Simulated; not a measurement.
## Run report: C3H12BOP, molecular dynamics

C3H12BOP, computed with RKS BLYP-d3bjatm/def2-SVP.

The geometry comes from this level: PBE0-D4/def2-TZVP.

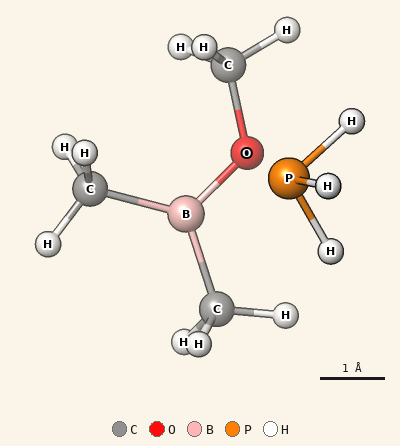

Fig. 1: The structure as given in the input (ball-and-stick view, seen at a tilt). Sticks are drawn by distance; a stretched bond gets none, so the picture shows separate pieces.

## Results in brief

```tsv
quantity	value
outcome	finished
mean temperature over the second half	575 K
trajectory	20 steps, 10 fs
ensemble	nvt_nose_hoover
temperature in the input	1000 K
time step	0.5 fs
potential energy (last step)	−15309.4176 eV
mean-field energy (last step)	−15308.6905 eV
dispersion energy (last step)	−0.7271 eV
SCF solution under orbital rotations (last step)	stable
largest force (length of the vector) (last step)	3.135 eV/Å
dipole moment (last step)	0.80 D
hardware	4 threads of Arm Neoverse V2, 23 GiB of memory available, shared host
wall time	36 s (CPU time 2.2 min)
peak memory	0.78 GiB
```

So short a trajectory is not equilibrated. The temperature stays far from the 1000 K of the thermostat over the second half: the run isn't equilibrated.

## The input
```yaml
crystal:
  periodic: [false, false, false]
  atoms:
    - {symbol: C, position_ang: [0.221439, -1.865042, -0.870824]}
    - {symbol: O, position_ang: [-0.404392, -0.601909, -0.906883]}
    - {symbol: B, position_ang: [0.286225, 0.553040, -0.687569]}
    - {symbol: C, position_ang: [1.833533, 0.533660, -0.397431]}
    - {symbol: C, position_ang: [-0.547560, 1.880927, -0.748320]}
    - {symbol: P, position_ang: [-1.189993, -0.471963, 2.318181]}
    - {symbol: H, position_ang: [1.025198, -1.935825, -1.609227]}
    - {symbol: H, position_ang: [-0.533098, -2.618159, -1.100546]}
    - {symbol: H, position_ang: [0.637298, -2.072092, 0.120040]}
    - {symbol: H, position_ang: [2.256185, 1.533511, -0.288836]}
    - {symbol: H, position_ang: [2.039505, -0.017282, 0.527721]}
    - {symbol: H, position_ang: [2.389678, 0.016274, -1.187194]}
    - {symbol: H, position_ang: [-1.613137, 1.716057, -0.917245]}
    - {symbol: H, position_ang: [-0.167142, 2.527270, -1.547882]}
    - {symbol: H, position_ang: [-0.421645, 2.455352, 0.176022]}
    - {symbol: H, position_ang: [-2.097854, 0.489238, 1.806821]}
    - {symbol: H, position_ang: [-1.836606, -0.544187, 3.580806]}
    - {symbol: H, position_ang: [-1.915332, -1.567471, 1.784269]}
basis:
  gaussian: {orbitals: def2-SVP}
hamiltonian: {xc: {name: BLYP}, dispersion: d3bjatm}
md: {timestep: 0.5 fs, n_steps: 20, ensemble: nvt_nose_hoover, temperature: 1000, initial_velocities: maxwell_boltzmann, seed: 50}
```

Command:
```bash
dft run in.yaml --threads 4 --pin off --events-out ev --progress --plain --max-ram 11315MiB
```

## The program's output
```
Functional definition: BLYP
  name "BLYP"
  cite "Becke, Phys. Rev. A 38, 3098 (1988) doi:10.1103/PhysRevA.38.3098"
  cite "Lee, Yang & Parr, Phys. Rev. B 37, 785 (1988) doi:10.1103/PhysRevB.37.785"
  parameter beta = 0.0042
  parameter a = 0.04918
  parameter b = 0.132
  parameter c = 0.2533
  parameter d = 0.349
  exchange = b88_x(beta = beta)
  correlation = lyp_c(a = a, b = b, c = c, d = d)
1674 factors; their error is unknown
mean field evaluation 1: about -15291.7838 eV, gradient 8.5e1 eV
mean field evaluation 2: about -15268.2989 eV, gradient 1.3e2 eV
mean field evaluation 4: about -15309.0823 eV, gradient 1.0e1 eV
mean field evaluation 8: about -15309.2818 eV, gradient 1.4e-1 eV
mean field evaluation 16: about -15309.2311 eV, gradient 3.1e-4 eV
mean field -15309.23112853 eV, -562.6038670039 hartree, gradient 2.6e-5 eV, S^2 0.000000; 0 other end points of the search recorded, 0 dependent functions left out
the calculation of the forces begins
reference -15309.23150305 eV, -562.6038807674 hartree; 29, 29 occupied and 119, 119 virtual orbitals, 1674 factors
md step     0: t =     0.00 fs  T =  1000.0 K  F+E_penalty+E_count = -15309.99384909 eV  E_kin = 2.068160 eV  conserved = -15307.92568910 eV  (29 SCF iters)
these checks for a lower state are left out or cut short: starts, cluster_reference, orbital_swaps, neighbouring_geometries, increment
1674 factors; their error is unknown
mean field -15309.14443613 eV, -562.6006811171 hartree, gradient 1.8e-5 eV, S^2 0.000000; 0 other end points of the search recorded, 0 dependent functions left out
[... from here on the field's lines of each further geometry are left out, up to the last ...]
md step     1: t =     0.50 fs  T =   958.0 K  F+E_penalty+E_count = -15309.90573017 eV  E_kin = 1.981257 eV  conserved = -15307.92447401 eV  (30 SCF iters, 3 dispersion substeps)
md step     2: t =     1.00 fs  T =   881.1 K  F+E_penalty+E_count = -15309.74363831 eV  E_kin = 1.822275 eV  conserved = -15307.92136838 eV  (30 SCF iters, 3 dispersion substeps)
md step     3: t =     1.50 fs  T =   793.0 K  F+E_penalty+E_count = -15309.55747233 eV  E_kin = 1.640023 eV  conserved = -15307.91746902 eV  (30 SCF iters, 3 dispersion substeps)
md step     4: t =     2.00 fs  T =   721.8 K  F+E_penalty+E_count = -15309.40761917 eV  E_kin = 1.492869 eV  conserved = -15307.91479920 eV  (29 SCF iters, 3 dispersion substeps)
md step     5: t =     2.50 fs  T =   686.6 K  F+E_penalty+E_count = -15309.33487560 eV  E_kin = 1.420086 eV  conserved = -15307.91488588 eV  (30 SCF iters, 3 dispersion substeps)
md step     6: t =     3.00 fs  T =   687.1 K  F+E_penalty+E_count = -15309.33831406 eV  E_kin = 1.421076 eV  conserved = -15307.91740281 eV  (30 SCF iters, 3 dispersion substeps)
md step     7: t =     3.50 fs  T =   705.7 K  F+E_penalty+E_count = -15309.37983295 eV  E_kin = 1.459571 eV  conserved = -15307.92051870 eV  (30 SCF iters, 3 dispersion substeps)
md step     8: t =     4.00 fs  T =   719.7 K  F+E_penalty+E_count = -15309.41066752 eV  E_kin = 1.488532 eV  conserved = -15307.92250755 eV  (31 SCF iters, 3 dispersion substeps)
md step     9: t =     4.50 fs  T =   713.3 K  F+E_penalty+E_count = -15309.39745702 eV  E_kin = 1.475179 eV  conserved = -15307.92278659 eV  (30 SCF iters, 3 dispersion substeps)
md step    10: t =     5.00 fs  T =   682.4 K  F+E_penalty+E_count = -15309.33234033 eV  E_kin = 1.411254 eV  conserved = -15307.92174875 eV  (30 SCF iters, 3 dispersion substeps)
md step    11: t =     5.50 fs  T =   633.0 K  F+E_penalty+E_count = -15309.22832183 eV  E_kin = 1.309047 eV  conserved = -15307.92010516 eV  (30 SCF iters, 3 dispersion substeps)
md step    12: t =     6.00 fs  T =   576.1 K  F+E_penalty+E_count = -15309.10899349 eV  E_kin = 1.191567 eV  conserved = -15307.91843317 eV  (30 SCF iters, 3 dispersion substeps)
md step    13: t =     6.50 fs  T =   524.0 K  F+E_penalty+E_count = -15308.99954832 eV  E_kin = 1.083683 eV  conserved = -15307.91705633 eV  (30 SCF iters, 3 dispersion substeps)
md step    14: t =     7.00 fs  T =   486.7 K  F+E_penalty+E_count = -15308.92134625 eV  E_kin = 1.006628 eV  conserved = -15307.91610404 eV  (30 SCF iters, 3 dispersion substeps)
md step    15: t =     7.50 fs  T =   471.6 K  F+E_penalty+E_count = -15308.88943481 eV  E_kin = 0.975415 eV  conserved = -15307.91561593 eV  (30 SCF iters, 3 dispersion substeps)
md step    16: t =     8.00 fs  T =   482.5 K  F+E_penalty+E_count = -15308.91159870 eV  E_kin = 0.997814 eV  conserved = -15307.91561577 eV  (30 SCF iters, 3 dispersion substeps)
md step    17: t =     8.50 fs  T =   519.2 K  F+E_penalty+E_count = -15308.98782995 eV  E_kin = 1.073797 eV  conserved = -15307.91613737 eV  (30 SCF iters, 3 dispersion substeps)
md step    18: t =     9.00 fs  T =   577.8 K  F+E_penalty+E_count = -15309.10983782 eV  E_kin = 1.195074 eV  conserved = -15307.91719576 eV  (30 SCF iters, 3 dispersion substeps)
md step    19: t =     9.50 fs  T =   650.4 K  F+E_penalty+E_count = -15309.26096859 eV  E_kin = 1.345052 eV  conserved = -15307.91874118 eV  (30 SCF iters, 3 dispersion substeps)
the calculation of the forces begins
reference -15308.69049888 eV, -562.5839992307 hartree; 29, 29 occupied and 119, 119 virtual orbitals, 1674 factors
1674 factors; their error is unknown
mean field evaluation 192: about -15308.6900 eV, gradient 1.9e-1 eV
mean field -15308.69011728 eV, -562.5839852071 hartree, gradient 1.8e-5 eV, S^2 0.000000; 1 other end points of the search recorded, 0 dependent functions left out
the calculation of the forces begins
reference -15308.69049888 eV, -562.5839992307 hartree; 29, 29 occupied and 119, 119 virtual orbitals, 1674 factors
md step    20: t =    10.00 fs  T =   725.3 K  F+E_penalty+E_count = -15309.41725439 eV  E_kin = 1.499935 eV  conserved = -15307.92060964 eV  (30 SCF iters, 3 dispersion substeps)
```

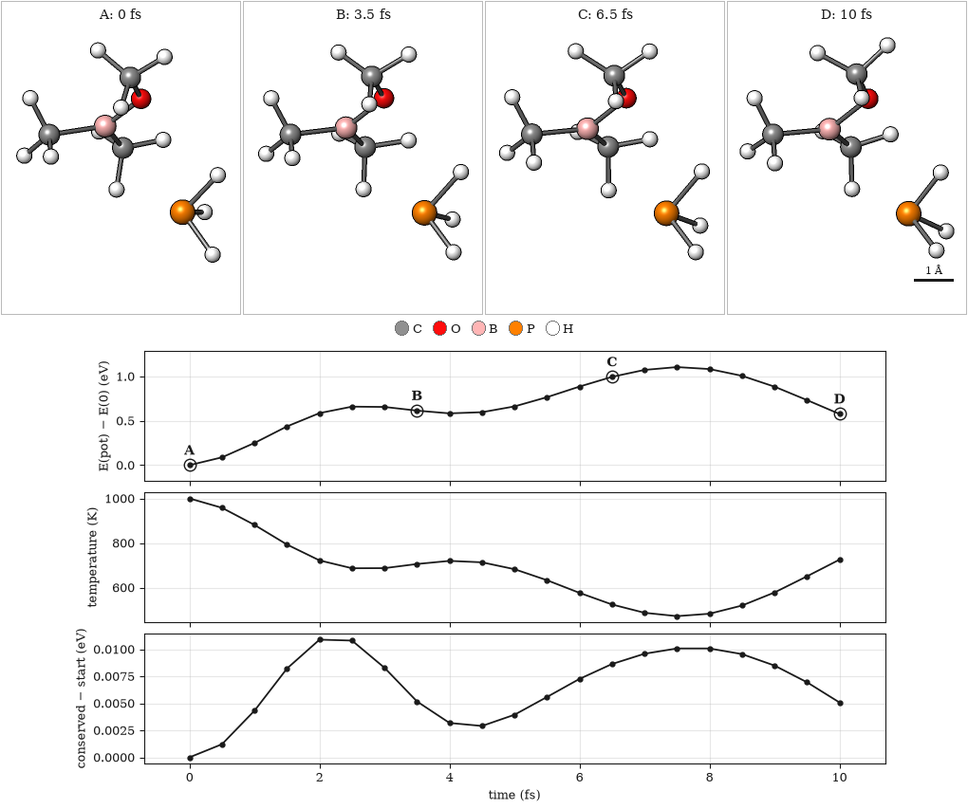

Fig. 2: Frames of the molecular dynamics (ball-and-stick, seen at a tilt) above the curves, on which the letters mark them. The trajectory kept here has 21 frames over 10 fs. The temperature starts at 1000 K, ranges from 472 to 1000 K and averages 575 K over the second half. The potential energy ends 0.577 eV above its first value. The conserved quantity stays within 0.011 eV. After an unweighted best fit of the last frame on the first, the root-mean-square displacement is 0.27 Å, and H16 has moved furthest (0.65 Å).

```
Total energy: -15309.41763599 eV, -562.6107210265 hartree
Atom 0 at     0.218563    -1.889742    -0.952453 Å, force     0.310693    -0.471229    -1.377925 eV/Å
Atom 1 at    -0.416564    -0.634678    -0.898612 Å, force     1.510868     2.642313     0.750227 eV/Å
Atom 2 at     0.328590     0.611539    -0.635174 Å, force    -0.862382    -2.596159    -0.587948 eV/Å
Atom 3 at     1.907193     0.516973    -0.393934 Å, force    -0.319221     0.150237     1.214084 eV/Å
Atom 4 at    -0.598567     1.874407    -0.787559 Å, force     1.370102     1.179856    -0.381363 eV/Å
Atom 5 at    -1.198621    -0.436540     2.341895 Å, force    -1.275276     0.830344     1.687098 eV/Å
Atom 6 at     1.221353    -1.933768    -1.521227 Å, force    -0.974077     0.248029     0.639822 eV/Å
Atom 7 at    -0.507945    -2.510561    -1.490551 Å, force     0.001830    -0.551764    -0.442759 eV/Å
Atom 8 at     0.324641    -2.394703     0.007922 Å, force     0.316501     0.086478     0.903629 eV/Å
Atom 9 at     2.316478     1.546709    -0.419953 Å, force     0.256708    -0.057203     0.128065 eV/Å
Atom 10 at     2.086432     0.088079     0.675904 Å, force    -0.142945     0.490474    -1.337921 eV/Å
Atom 11 at     2.484433    -0.104246    -1.117048 Å, force    -0.239829     0.010588     0.145617 eV/Å
Atom 12 at    -1.607394     1.541222    -1.011440 Å, force    -0.626449    -0.001492    -0.638125 eV/Å
Atom 13 at    -0.109946     2.567686    -1.598409 Å, force    -0.971445    -0.972203     0.810192 eV/Å
Atom 14 at    -0.709197     2.553734     0.084622 Å, force     0.340431    -0.149399     0.201654 eV/Å
Atom 15 at    -2.442817     0.442699     2.370683 Å, force     1.104417    -0.632080    -0.233654 eV/Å
Atom 16 at    -1.651595    -0.986626     3.691843 Å, force     0.547355     0.345179    -1.076284 eV/Å
Atom 17 at    -1.873075    -1.452433     1.649093 Å, force    -0.347281    -0.551968    -0.404408 eV/Å
Dipole moment:     0.104569    -0.125997     0.034798 e Å
```

## Trajectory as extended XYZ (Å, eV, eV/Å), 6 of the 21 frames kept, from step=0 to step=20
```
18
Properties=species:S:1:pos:R:3:forces:R:3 step=0 time_fs=0.0 energy=-15309.99385 temperature=1000.0
C     0.2214   -1.8650   -0.8708   -0.0624  -0.0449  -0.0169
O    -0.4044   -0.6019   -0.9069   -0.4479   0.1696  -0.0537
B     0.2862    0.5530   -0.6876    0.0223   0.2135   0.0341
C     1.8335    0.5337   -0.3974   -0.2019   0.0468  -0.0374
C    -0.5476    1.8809   -0.7483    0.0802  -0.2020   0.0079
P    -1.1900   -0.4720    2.3182    0.7269   0.0718  -0.1203
H     1.0252   -1.9358   -1.6092    0.4269  -0.0862  -0.3577
H    -0.5331   -2.6182   -1.1005   -0.3556  -0.4595  -0.1112
H     0.6373   -2.0721    0.1200    0.2197  -0.1480   0.4807
H     2.2562    1.5335   -0.2888    0.2275   0.4959   0.0569
H     2.0395   -0.0173    0.5277    0.0909  -0.2636   0.4314
H     2.3897    0.0163   -1.1872    0.2696  -0.2554  -0.3826
H    -1.6131    1.7161   -0.9172   -0.5380  -0.0772  -0.0785
H    -0.1671    2.5273   -1.5479    0.1923   0.3246  -0.3915
H    -0.4216    2.4554    0.1760    0.0619   0.2820   0.4517
H    -2.0979    0.4892    1.8068   -0.2676   0.2649  -0.1381
H    -1.8366   -0.5442    3.5808   -0.2185  -0.0259   0.3737
H    -1.9153   -1.5675    1.7843   -0.2265  -0.3064  -0.1485
18
Properties=species:S:1:pos:R:3:forces:R:3 step=4 time_fs=2.0 energy=-15309.40762 temperature=721.8
C     0.2289   -1.8554   -0.8925   -2.4479  -1.6122   1.8018
O    -0.4111   -0.6243   -0.9082    0.4827   2.5150   0.3875
B     0.3000    0.5824   -0.6752   -0.6240  -1.7404  -0.1743
C     1.8506    0.5232   -0.3922   -1.0689   1.7835  -2.3077
C    -0.5497    1.8800   -0.7647   -2.4992  -2.1885   2.2075
P    -1.1912   -0.4632    2.3242    0.7309  -0.9255  -0.9314
H     1.0334   -1.9403   -1.5477    1.9552  -0.1322  -1.7537
H    -0.5882   -2.5749   -1.1605    0.5767  -0.1925  -0.1459
H     0.5721   -2.1880    0.1216    0.0202   0.3571  -0.0539
H     2.2477    1.5359   -0.3249    0.3703   0.5367   0.0969
H     2.0320    0.0436    0.4961    0.6082  -1.6144   2.9258
H     2.4100    0.0042   -1.1653    0.3459  -0.4454  -0.6040
H    -1.6602    1.6662   -0.8828    0.8708   0.1986  -0.4304
H    -0.1459    2.4906   -1.4752    1.0464   2.1899  -2.8588
H    -0.5166    2.4863    0.1347    0.3365   0.3437   0.9525
H    -2.1606    0.4608    1.9401   -0.6184   0.6930  -0.3769
H    -1.7938   -0.6229    3.5682   -0.4037  -0.1939   1.0308
H    -1.9373   -1.5852    1.7343    0.3184   0.4274   0.2343
18
Properties=species:S:1:pos:R:3:forces:R:3 step=8 time_fs=4.0 energy=-15309.41067 temperature=719.7
C     0.2295   -1.8508   -0.9092   -1.6221  -2.9109   1.1321
O    -0.4168   -0.6409   -0.9087    1.0170   3.8329   0.7019
B     0.3117    0.6059   -0.6634   -0.8550  -2.8810  -0.2769
C     1.8646    0.5177   -0.3932   -0.3539   1.2903  -0.9003
C    -0.5590    1.8732   -0.7749   -1.8785  -0.0800   1.5061
P    -1.1916   -0.4556    2.3292   -0.1828  -0.9121  -0.9101
H     1.1058   -1.9488   -1.5443    0.5250   0.0770  -0.6239
H    -0.6225   -2.5398   -1.2260    1.1420  -0.1621  -0.1913
H     0.5081   -2.2901    0.1211   -0.0683   0.8707  -0.6340
H     2.2527    1.5567   -0.3573    0.2666  -0.0795   0.1250
H     2.0446    0.0515    0.5604    0.2435  -0.5454   0.9951
H     2.4421   -0.0234   -1.1641   -0.0254  -0.1797  -0.0933
H    -1.6775    1.6234   -0.8648    1.1887   0.3259  -0.7770
H    -0.0923    2.5251   -1.4967   -0.1400   0.6607  -1.1938
H    -0.5988    2.5282    0.1259    0.5314  -0.2148   0.2701
H    -2.2446    0.4565    2.0601   -0.2281   0.3595  -0.2672
H    -1.7649   -0.7087    3.5919   -0.1361  -0.2341   0.6954
H    -1.9479   -1.5878    1.6927    0.5759   0.7826   0.4420
18
Properties=species:S:1:pos:R:3:forces:R:3 step=12 time_fs=6.0 energy=-15309.10899 temperature=576.1
C     0.2250   -1.8553   -0.9224    0.0964  -3.0905  -0.1566
O    -0.4200   -0.6483   -0.9074    1.3252   4.1695   0.8814
B     0.3205    0.6192   -0.6525   -0.8674  -3.2901  -0.3632
C     1.8776    0.5163   -0.3971    0.4601   0.4171   1.0399
C    -0.5740    1.8662   -0.7803    0.1134   2.3143   0.4586
P    -1.1922   -0.4490    2.3331   -1.3096  -0.4112  -0.0876
H     1.1977   -1.9545   -1.5648   -1.3418   0.2836   0.6925
H    -0.6152   -2.5117   -1.2992    1.0213  -0.3988  -0.3298
H     0.4421   -2.3600    0.0981    0.0614   1.0547  -0.6411
H     2.2678    1.5748   -0.3849    0.1510  -0.6098   0.1723
H     2.0665    0.0382    0.6620   -0.2008   0.6505  -1.5690
H     2.4732   -0.0577   -1.1664   -0.4411   0.1843   0.4784
H    -1.6529    1.5923   -0.8761    0.3448   0.1879  -0.9860
H    -0.0436    2.5851   -1.5642   -1.4395  -1.1532   0.8010
H    -0.6607    2.5623    0.1276    0.6909  -0.7114  -0.4446
H    -2.3363    0.4651    2.1698    0.5266  -0.2479  -0.1498
H    -1.7408   -0.8027    3.6405    0.2924  -0.0453  -0.2026
H    -1.9375   -1.5618    1.6673    0.5168   0.6964   0.4062
18
Properties=species:S:1:pos:R:3:forces:R:3 step=16 time_fs=8.0 energy=-15308.91160 temperature=482.5
C     0.2206   -1.8693   -0.9359    0.8536  -1.9986  -0.9535
O    -0.4201   -0.6459   -0.9041    1.4998   3.7024   0.9092
B     0.3261    0.6209   -0.6430   -0.8687  -3.1562  -0.4669
C     1.8917    0.5165   -0.3980    0.4484   0.0958   1.6000
C    -0.5888    1.8661   -0.7840    1.6953   2.7687   0.0680
P    -1.1944   -0.4429    2.3370   -1.7033   0.2117   0.9051
H     1.2427   -1.9499   -1.5619   -1.8304   0.3068   1.0414
H    -0.5702   -2.4990   -1.3853    0.4374  -0.6622  -0.5218
H     0.3787   -2.3910    0.0526    0.2549   0.7446  -0.0023
H     2.2891    1.5713   -0.4059    0.1495  -0.5927   0.1901
H     2.0818    0.0468    0.7096   -0.2992   0.9004  -2.2385
H     2.4883   -0.0858   -1.1519   -0.5296   0.2799   0.5733
H    -1.6163    1.5678   -0.9247   -0.8451  -0.0868  -1.0288
H    -0.0467    2.6053   -1.6056   -1.6365  -1.5880   1.3469
H    -0.6969    2.5706    0.1143    0.6449  -0.7045  -0.4870
H    -2.4086    0.4650    2.2735    1.0314  -0.6081  -0.1637
H    -1.7061   -0.8983    3.6821    0.5337   0.1981  -0.8706
H    -1.9082   -1.5103    1.6566    0.1639   0.1887   0.0990
18
Properties=species:S:1:pos:R:3:forces:R:3 step=20 time_fs=10.0 energy=-15309.41725 temperature=725.3
C     0.2186   -1.8897   -0.9525    0.3107  -0.4712  -1.3779
O    -0.4166   -0.6347   -0.8986    1.5109   2.6423   0.7502
B     0.3286    0.6115   -0.6352   -0.8624  -2.5962  -0.5879
C     1.9072    0.5170   -0.3939   -0.3192   0.1502   1.2141
C    -0.5986    1.8744   -0.7876    1.3701   1.1799  -0.3814
P    -1.1986   -0.4365    2.3419   -1.2753   0.8303   1.6871
H     1.2214   -1.9338   -1.5212   -0.9741   0.2480   0.6398
H    -0.5079   -2.5106   -1.4906    0.0018  -0.5518  -0.4428
H     0.3246   -2.3947    0.0079    0.3165   0.0865   0.9036
H     2.3165    1.5467   -0.4200    0.2567  -0.0572   0.1281
H     2.0864    0.0881    0.6759   -0.1429   0.4905  -1.3379
H     2.4844   -0.1042   -1.1170   -0.2398   0.0106   0.1456
H    -1.6074    1.5412   -1.0114   -0.6264  -0.0015  -0.6381
H    -0.1099    2.5677   -1.5984   -0.9714  -0.9722   0.8102
H    -0.7092    2.5537    0.0846    0.3404  -0.1494   0.2017
H    -2.4428    0.4427    2.3707    1.1044  -0.6321  -0.2337
H    -1.6516   -0.9866    3.6918    0.5474   0.3452  -1.0763
H    -1.8731   -1.4524    1.6491   -0.3473  -0.5520  -0.4044
```
